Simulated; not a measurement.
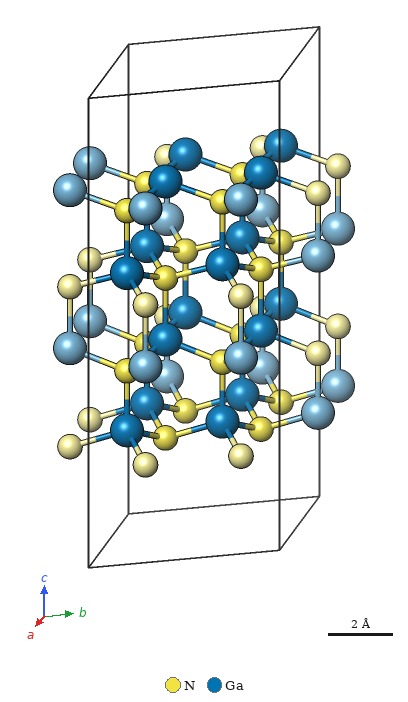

*The input geometry (ball-and-stick view of the 2 × 2 repeat of the cell, with the vacuum cut short, seen slightly off an axis; neighbours outside the cell are drawn fainter).*

Near neighbours in the crystal (not all of them lie inside the picture): N has 3 Ga at 1.95 Å; Ga has 4 N at 1.92 to 2.05 Å; N has 4 Ga at 1.92 to 2.05 Å; Ga has 3 N at 1.92 Å.

GaN: single-point calculation

The run: single-point calculation of GaN (slab, 8 atoms in the cell). Method and program: DFT PBEsol, scalar-relativistic, plane waves, PAW, no spin polarisation.

The structure derives from an entry of the Crystallography Open Database. Figures and captions count atoms from 1; the log counts them from 0 in places.

**The program's output**
```
Engine: dft, x86_64-unknown-linux-gnu
Pseudopotentials: kind: paw
Pseudopotential: N, paw, valence charge 5, recommended cutoff 420 eV (normal), N.paw
Pseudopotential: Ga, paw, valence charge 13, recommended cutoff 420 eV (normal), Ga.paw
Functional definition: PBEsol
  exchange = pbesol_x
  correlation = pbesol_c
Crystal: 8 atoms, lattice volume = 209.854 Å³
Basis set: ecut = 420 eV, 4111 PW (Γ), exchange–correlation on 48×48×320 points (8 copies of the dense FFT grid, shifted against one another)
Bands: 44, of which v1, the nominal top of the filled ones, is band 36 counted from 1 (35 counted from 0)
Symmetry: 6 space group operations
Space group: P3m1 (ITA 156), of the structure as read, at distance tolerance 5.9e-5 Å
k-points: 12 of 81 (time reversal used)
Non-local potential: N, projectors of the file, l = 0: 2, l = 1: 2, l = 2: 1
Non-local potential: Ga, projectors of the file, l = 0: 2, l = 1: 2, l = 2: 3, l = 3: 1
PAW form: soft (Blöchl's): semilocal exchange-correlation on the pseudo side does not see the compensation charge
PAW frozen core: N, regenerated for the run's functional, and the local potential with it (the file was generated under x = pbe(κ = 0.804, μ = 0.2195149727645171), c = pbe(β = 0.06672455060314922))
PAW frozen core: Ga, regenerated for the run's functional, and the local potential with it (the file was generated under x = pbe(κ = 0.804, μ = 0.2195149727645171), c = pbe(β = 0.06672455060314922))
PAW one-centre angular grid: N, 110 points (default); XC on 64 Gauss nodes
PAW one-centre angular grid: Ga, 590 points (default); XC on 64 Gauss nodes
Initial density: superposition of atomic densities (neutral atoms: chi_scale 0, normalization atom), corrected by the library's trained network
Initial wavefunctions: pseudopotential atomic-orbital guess
Functional: x = pbesol(κ = 0.804, μ = 0.12345679012345678), c = pbesol(β = 0.046)
SCF iter   1: F=—  HF=-16487.860257 eV  |F-HF|=—  |Δ(HF+E_count)|=         —  Δρ=7.05e-3  dr2=4.35e-1  ethr=1.77e-3  p=0.181 e·Å  D=1.56e-1 V/Å  ΔV_dip=-3.73 eV  dr2_dipole=2.38e-1  V_vac-E_F(+/−)=3.72/7.44 eV  ⟨swp⟩=7.2  Hψ=2374  notcnv=0  defer=7
efield: sawtooth ramp at fractional position 0.8233 (placed from the atoms, in the widest stretch of the axis that holds none; the zero of the levels goes with the place), width 0.0400; the density the first Hamiltonian is built on has a dipole p = 0.181 e·Å; the dipole correction subtracts the counter field D = 1.56e-1 V/Å, which shifts the + side's vacuum level by -3.73 eV against the − side's; the planar-averaged density in the ramp window peaks in size at 2.9e-5 e/Å³
preconditioner: auto → LDOS  [metal: Δε(μ)=0.027 eV  Ē_g=15.467 eV  σ=0.050 eV  W_gap=0.29  n_scr=22 (ndim 8)  ℏωp=21.8 eV  f_vac=0.519  D(μ)=7.13/eV (n_scr^D=60)  β→1.0]
SCF iter   2: F=—  HF=-16487.831306 eV  |F-HF|=—  |Δ(HF+E_count)|=   2.90e-2  Δρ=5.25e-3  dr2=4.11e-2  ethr=6.05e-4  p=0.184 e·Å  D=1.59e-1 V/Å  ΔV_dip=-3.80 eV  dr2_dipole=1.59e-5  V_vac-E_F(+/−)=3.82/7.63 eV  ⟨swp⟩=2.8  Hψ=868  notcnv=0  defer=29
SCF iter   3: F=—  HF=-16487.825342 eV  |F-HF|=—  |Δ(HF+E_count)|=   5.96e-3  Δρ=2.50e-3  dr2=1.38e-2  ethr=5.71e-5  p=0.183 e·Å  D=1.57e-1 V/Å  ΔV_dip=-3.76 eV  dr2_dipole=2.02e-5  V_vac-E_F(+/−)=3.86/7.63 eV  ⟨swp⟩=2.2  Hψ=974  notcnv=0  defer=29
SCF iter   4: F=—  HF=-16487.823522 eV  |F-HF|=—  |Δ(HF+E_count)|=   1.82e-3  Δρ=1.74e-3  dr2=7.77e-3  ethr=1.92e-5  p=0.182 e·Å  D=1.57e-1 V/Å  ΔV_dip=-3.76 eV  dr2_dipole=5.93e-4  V_vac-E_F(+/−)=3.89/7.65 eV  ⟨swp⟩=2.0  Hψ=881  notcnv=0  defer=29
SCF iter   5: F=—  HF=-16487.823401 eV  |F-HF|=—  |Δ(HF+E_count)|=   1.21e-4  Δρ=1.27e-3  dr2=4.45e-3  ethr=1.08e-5  p=0.182 e·Å  D=1.57e-1 V/Å  ΔV_dip=-3.76 eV  dr2_dipole=6.27e-5  V_vac-E_F(+/−)=3.92/7.68 eV  ⟨swp⟩=2.2  Hψ=765  notcnv=0  defer=29
SCF iter   6: F=—  HF=-16487.823349 eV  |F-HF|=—  |Δ(HF+E_count)|=   5.21e-5  Δρ=8.86e-4  dr2=3.07e-3  ethr=6.18e-6  p=0.182 e·Å  D=1.57e-1 V/Å  ΔV_dip=-3.76 eV  dr2_dipole=6.35e-4  V_vac-E_F(+/−)=3.95/7.71 eV  ⟨swp⟩=2.0  Hψ=822  notcnv=0  defer=29
SCF iter   7: F=—  HF=-16487.823307 eV  |F-HF|=—  |Δ(HF+E_count)|=   4.17e-5  Δρ=4.35e-4  dr2=1.16e-3  ethr=4.27e-6  p=0.182 e·Å  D=1.57e-1 V/Å  ΔV_dip=-3.75 eV  dr2_dipole=2.20e-4  V_vac-E_F(+/−)=3.97/7.72 eV  ⟨swp⟩=2.4  Hψ=778  notcnv=0  defer=29
SCF iter   8: F=—  HF=-16487.823269 eV  |F-HF|=—  |Δ(HF+E_count)|=   3.82e-5  Δρ=1.85e-4  dr2=6.00e-4  ethr=1.61e-6  p=0.182 e·Å  D=1.57e-1 V/Å  ΔV_dip=-3.75 eV  dr2_dipole=1.89e-4  V_vac-E_F(+/−)=3.96/7.72 eV  ⟨swp⟩=2.2  Hψ=751  notcnv=0  defer=29
SCF iter   9: F=—  HF=-16487.823243 eV  |F-HF|=—  |Δ(HF+E_count)|=   2.58e-5  Δρ=1.87e-4  dr2=5.96e-4  ethr=8.33e-7  p=0.182 e·Å  D=1.57e-1 V/Å  ΔV_dip=-3.75 eV  dr2_dipole=3.54e-4  V_vac-E_F(+/−)=3.95/7.71 eV  ⟨swp⟩=1.8  Hψ=632  notcnv=0  defer=29
SCF iter  10: F=—  HF=-16487.823235 eV  |F-HF|=—  |Δ(HF+E_count)|=   7.78e-6  Δρ=1.00e-4  dr2=1.67e-4  ethr=8.27e-7  p=0.182 e·Å  D=1.57e-1 V/Å  ΔV_dip=-3.75 eV  dr2_dipole=8.16e-5  V_vac-E_F(+/−)=3.95/7.70 eV  ⟨swp⟩=1.1  Hψ=500  notcnv=0  defer=29
SCF iter  11: F=—  HF=-16487.823223 eV  |F-HF|=—  |Δ(HF+E_count)|=   1.16e-5  Δρ=4.23e-5  dr2=1.75e-5  ethr=2.32e-7  p=0.182 e·Å  D=1.57e-1 V/Å  ΔV_dip=-3.75 eV  dr2_dipole=3.91e-6  V_vac-E_F(+/−)=3.95/7.69 eV  ⟨swp⟩=2.0  Hψ=689  notcnv=0  defer=29
SCF iter  12: F=—  HF=-16487.823181 eV  |F-HF|=—  |Δ(HF+E_count)|=   4.29e-5  Δρ=2.44e-5  dr2=3.19e-6  ethr=2.44e-8  p=0.182 e·Å  D=1.57e-1 V/Å  ΔV_dip=-3.75 eV  dr2_dipole=1.23e-7  V_vac-E_F(+/−)=3.95/7.69 eV  ⟨swp⟩=2.1  Hψ=828  notcnv=0  defer=29
SCF iter  13: F=—  HF=-16487.823180 eV  |F-HF|=—  |Δ(HF+E_count)|=   1.59e-7  Δρ=1.07e-5  dr2=6.29e-7  ethr=4.42e-9  p=0.182 e·Å  D=1.57e-1 V/Å  ΔV_dip=-3.75 eV  dr2_dipole=5.68e-11  V_vac-E_F(+/−)=3.94/7.69 eV  ⟨swp⟩=2.2  Hψ=880  notcnv=0  defer=29
SCF iter  14: F=-16487.823181 eV  HF=-16487.823181 eV  |F-HF|=2.52e-8  |Δ(HF+E_count)|=   2.66e-7  Δρ=4.12e-6  dr2=6.02e-8  ethr=1.39e-10  p=0.182 e·Å  D=1.57e-1 V/Å  ΔV_dip=-3.75 eV  dr2_dipole=7.50e-10  V_vac-E_F(+/−)=3.95/7.69 eV  ⟨swp⟩=20.5  Hψ=5266  notcnv=0
SCF 1 converged in 14 iterations: F = -16487.823181 eV  dr2 = 6.02e-8
  greatest PAW one-centre occupation: 0.996 electrons in one spin orbital (limit 2), on the Ga atom at site 3 (counted from 0), in its partial waves of l = 2
```

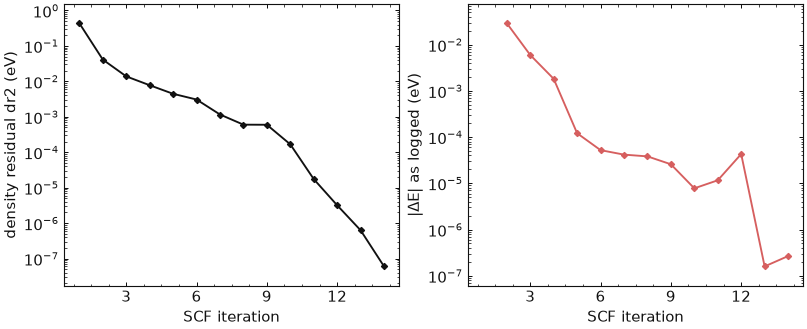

*Convergence of the self-consistent field: density residual dr2 and size of the energy change against the SCF iteration.*

The residual falls at every step.

```
WARN: The output density's exchange-correlation potential varies sharply where the density is thin. Do not read a vacuum level from v_tot or v_xc, or from such a field of the output density. On a cell that repeats whose density bears no net charge and no dipole along the vacuum's axis use v_es (v_loc + v_h of the components); under efield.dipole_correction with no amplitude use v_es + v_field, which holds any external_charges[].barrier, or the levels of the report's work_function block, which leave it out; under a non-zero efield.amplitude the vacuum is tilted and has no level; on a cell that repeats and bears such a dipole with no correction it is tilted too, and efield.dipole_correction with no amplitude gives each side of its ramp a level where efield: is served; in a cell that repeats whose density bears a net charge (total_charge, or a fill off its count) it is curved and has none; of a slab under crystal.periodic whose density bears no net charge use v_es, which has a level on each side, short of where the two are joined; of another it falls or rises all the way out and has none; of a slab beside external_charges read slab_vacuum_level instead, which it has where they leave it neutral. The grid or the basis barely resolves most such structure, and the values can differ between equally converged runs; as a rule a tighter scf.convergence.dr2_threshold does not remove it. Where the density itself ripples (under the LDA too) a higher basis.ecutwfc lessens it. The files hold the spikes' plane waves up to the density's cutoff. Files: v_tot_of_output_density and the like, and their columns of v_z.tsv (output.write_potential); v_xc_of_output_density and the like, and their columns of v_comp_z.tsv (output.write_potential_components). Measured: with its Gaussian average of σ = 0.25 Å subtracted twice, the exchange-correlation potential is over 0.1 eV at 106 of the grid points where the equally averaged density (valence and model cores) is under 1e-3 e/Å³, and 0.358 eV at the most among them, at an averaged density of 3.5e-7 e/Å³. The input density's (outcome.potential() and, of a run that writes arrays, v_tot and v_xc) is over 0.1 eV, so measured, at 445 points of its own thin density, 0.776 eV at the most. See output.write_potential in the manual, Limitations
SCF converged after 14 iterations
Free energy (F): -16487.823181 eV
Harris-Foulkes:  -16487.823181 eV  (|F-HF|=2.52e-8)
Internal energy: -16487.812821 eV  (E = F + TS)
E sigma→0 (E₀):  -16487.818001 eV
Entropy (-TS):   -0.010360 eV (-1.295 meV/atom)
Fermi energy:    1.367605 eV
Dipole field:    D = 0.156729 V/Å  (p = 0.181762 e·Å, saw-weighted, corrected)
Work function:   Φ+ = 3.9444 eV   Φ− = 7.6940 eV
Levels:          The Fermi level and band energies are counted from a zero that moves with the ramp; work functions are not
--- Per-component energies (eV) ---
  E_band       = -694.977537
  E_kinetic    = 980.792408
  E_local      = -78051.875785  (includes V_loc(G=0)·N_el)
  E_nonlocal   = 1901.018095
  E_hartree    = 38376.156312
  E_xc         = -508.058328
  E_vxc        = -531.645376  (∫ρ·V_xc dr)
  E_paw        = -8300.944841  (= ΣΔE_a)
  E_vpaw       = -1743.926001  (= ΣTr[D̂ρ^β])
  E_aug_tail   = 0.000091  (compensation charges beyond the density's cutoff)
  E_efield     = 0.014244  (sawtooth field / dipole correction)
  E_vefield    = -1.626699  (∫n·V_field dr)
  E_ewald      = 29111.520677
  E_core_change = 3.564307  (= ΣΔE_core)
  E_smearing   = -0.010360  (= −TS)
  E_closure    = 0.000000  (closes the sum)
  Σ components = -16487.823181   (vs F -16487.823181, Δ=0.00e0)
--- Forces (eV/Å), atoms counted from 1 ---
  atom   1  N      0.00000000    -0.00000000     1.59783740
  atom   2  Ga    -0.00000000     0.00000000    -2.37655625
  atom   3  N      0.00000000     0.00000000     1.65339144
  atom   4  Ga    -0.00000000    -0.00000000    -0.86457943
  atom   5  N      0.00000000    -0.00000000    -0.01112770
  atom   6  Ga     0.00000000     0.00000000     0.00070000
  atom   7  N      0.00000000     0.00000000     0.00845060
  atom   8  Ga     0.00000000    -0.00000000    -0.00814919
  max |Σ_I F_I| component: 3.31e-5 eV/Å
--- Band table (eV; the first three rows and the last of 12) ---
  k-point 0: bands = ["-16.4903", "-15.8389", "-14.7392", "-14.5752", "-14.5752", "-14.3603", "-14.3603", "-14.3021", "-13.9087", "-13.9087", "-13.6402", "-13.6402", "-13.3586", "-12.9684", "-12.9226", "-12.9226", "-12.6852", "-12.6852", "-12.3984", "-11.6068", "-11.6068", "-11.3522", "-11.3522", "-10.7298", "-6.5902", "-4.5508", "-2.3647", "-1.5869", "-1.5869", "-0.8716", "-0.8716", "0.1115", "0.2016", "0.2016", "1.1720", "1.8514", "1.8514", "3.1503", "3.6547", "4.4156", "5.3519", "5.9733", "7.0667", "8.2503"]
  k-point 1: bands = ["-16.3986", "-15.7642", "-14.6633", "-14.5782", "-14.5562", "-14.3779", "-14.3562", "-14.2339", "-13.8887", "-13.8852", "-13.6639", "-13.6398", "-13.2922", "-12.9058", "-12.9015", "-12.8976", "-12.7063", "-12.6848", "-12.3292", "-11.5853", "-11.5846", "-11.3693", "-11.3527", "-10.6410", "-6.4301", "-4.4935", "-2.7390", "-2.1194", "-1.8095", "-1.6023", "-1.0669", "-0.7387", "0.0117", "0.6446", "1.0439", "1.2451", "1.6724", "3.5989", "4.2647", "5.0261", "5.5905", "6.5379", "7.2054", "7.8978"]
  k-point 2: bands = ["-16.1931", "-15.5897", "-14.5622", "-14.5165", "-14.4917", "-14.4012", "-14.3363", "-14.0764", "-13.8297", "-13.7920", "-13.6842", "-13.6333", "-13.1321", "-12.8528", "-12.8158", "-12.7640", "-12.7140", "-12.6776", "-12.1470", "-11.5317", "-11.4914", "-11.3916", "-11.3496", "-10.3756", "-6.0393", "-4.7999", "-3.9161", "-3.2617", "-2.4060", "-2.3228", "-1.7240", "-1.5273", "-0.4349", "-0.3288", "1.1304", "1.2344", "1.2484", "4.2034", "5.1275", "5.7685", "6.0471", "7.0866", "7.2443", "7.5677"]
  k-point 11: bands = ["-15.8959", "-15.2919", "-14.5223", "-14.4540", "-14.4089", "-14.3064", "-14.2272", "-13.8202", "-13.7981", "-13.7214", "-13.6379", "-12.9197", "-12.8411", "-12.7584", "-12.6840", "-12.6175", "-12.3177", "-11.7648", "-11.6412", "-11.5028", "-11.4281", "-11.3670", "-10.5376", "-9.2586", "-6.7647", "-6.3503", "-5.6416", "-5.1892", "-4.5703", "-3.8435", "-3.4328", "-2.8906", "-2.2655", "-1.5898", "-0.9338", "1.3971", "2.3122", "5.0760", "6.1387", "6.3608", "6.8365", "7.4828", "7.8350", "8.5219"]
```

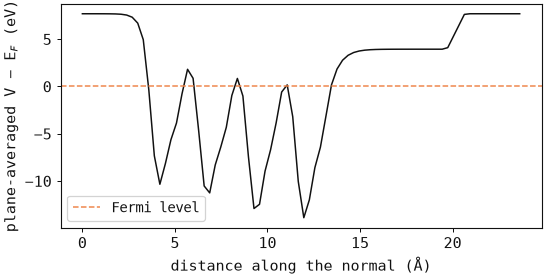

*Plane average of the electrostatic potential energy of an electron across the cell, from the Fermi level.*

The vacuum level lies 3.94 eV above the Fermi level on the upper side and 7.69 eV on the lower.

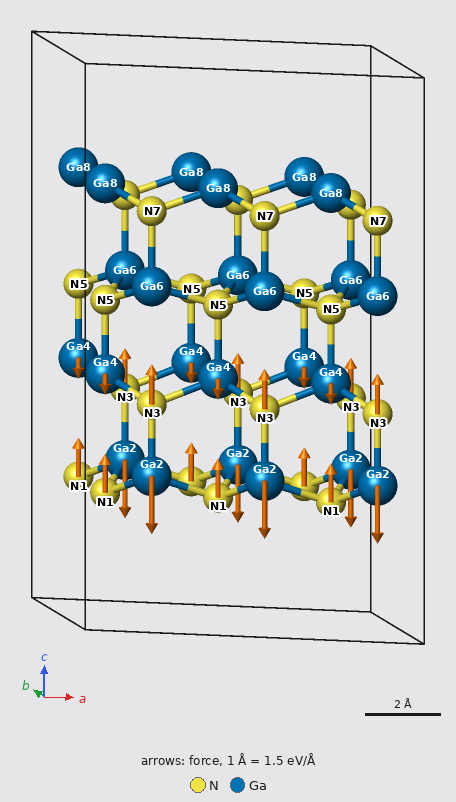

*Forces on the atoms as orange arrows (ball-and-stick view of the 3 × 2 repeat of the cell, with the vacuum cut short, seen slightly off an axis; atoms are numbered from 1 in the order of the input); the smallest are left out.*

The largest act on Ga2 (2.38 eV/Å); N3 (1.65 eV/Å); N1 (1.60 eV/Å); Ga4 (0.86 eV/Å). The geometry is not a stationary point of this energy.

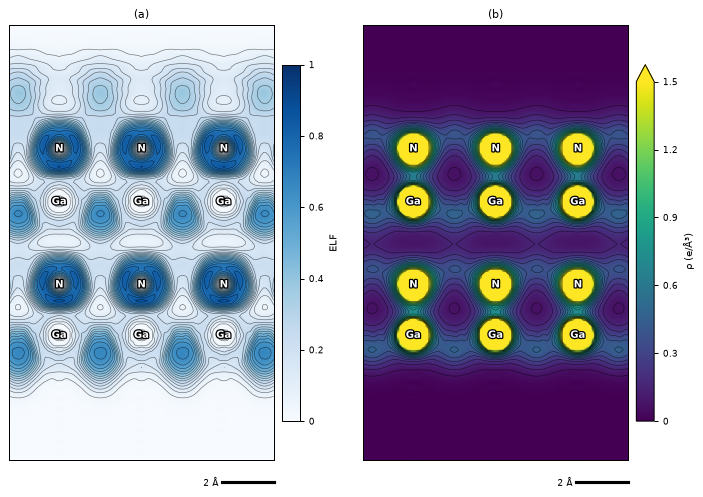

*(a) ELF; (b) valence electron density on the (010) plane of the calculation cell, a cut from vacuum to vacuum.*

The section cuts through Ga and N sites. The density dies away to nearly zero in the vacuum. In a PAW calculation such maps are meaningful between the atoms, not at the nuclei.

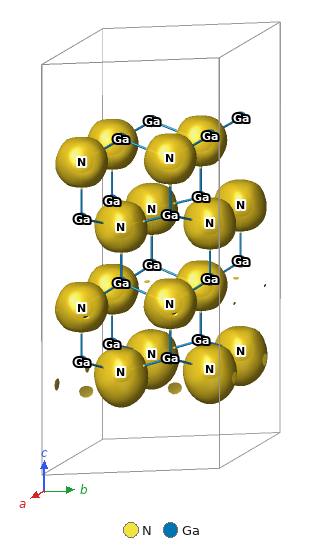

*Isosurface of the ELF at 0.65 (yellow), seen slightly off an axis. Core shells and regions of very low density are left out. Sticks mark near contacts.*

Counts are for one cell; the picture repeats the cell along the surface.  Values along the shortest contacts: Ga–N (1.92 Å): the ELF is about 0.50 at the midpoint. Ga–N (2.02 Å): the ELF is about 0.45 at the midpoint.

The run was set up as follows.

**Input**
```yaml
crystal:
  lattice:
    - [3.1825784872, 0.0, 0.0]
    - [-1.5912892436, 2.7561938194, 0.0]
    - [0.0, 0.0, 23.923664853]
  atoms:
    - { symbol: "N", position: [0.3333333333, 0.6666666667, 0.1671984633] }
    - { symbol: Ga, position: [0.6666666667, 0.3333333333, 0.1939427129] }
    - { symbol: "N", position: [0.6666666667, 0.3333333333, 0.2755728723] }
    - { symbol: Ga, position: [0.3333333333, 0.6666666667, 0.3023171219] }
    - { symbol: "N", position: [0.3333333333, 0.6666666667, 0.3867061031] }
    - { symbol: Ga, position: [0.6666666667, 0.3333333333, 0.4098432338] }
    - { symbol: "N", position: [0.6666666667, 0.3333333333, 0.4955714987] }
    - { symbol: Ga, position: [0.3333333333, 0.6666666667, 0.519304418] }
basis:
  ecutwfc: 420
kpoints:
  mp_grid: { grid: [9, 9, 1] }
hamiltonian:
  xc: pbesol
scf:
  occupations: { method: gaussian, width: 0.05 }
output:
  forces: true
  eigenvalues: true
  write_density: true
  write_potential: true
  elf: true
  volumetric_format: npy
efield:
  axis: 3
  dipole_correction: true
  ramp_width: 0.04
```

Run as:
```bash
dft run input.yaml --threads 2 --pin off --max-ram 6144MiB --backend cpu --events-out ev --progress --plain --runs-dir out
```

**Summary**

```csv
quantity,value
outcome,converged
electrons treated,72
free energy,−16487.8232 eV
"work function, top face",3.94 eV
"work function, bottom face",7.69 eV
Fermi energy,1.368 eV
gap on the k-point mesh,none (metallic)
work function (upper face),3.94 eV
largest force (length of the vector),2.377 eV/Å
hardware,"2 threads of Intel Xeon (Granite Rapids), 32 GiB of memory available, shared host"
wall time,5.1 s (CPU time 9.7 s)
peak memory,0.52 GiB
```

**Notes**

Warnings of the run: the exchange-correlation potential is rough where the density is thin.
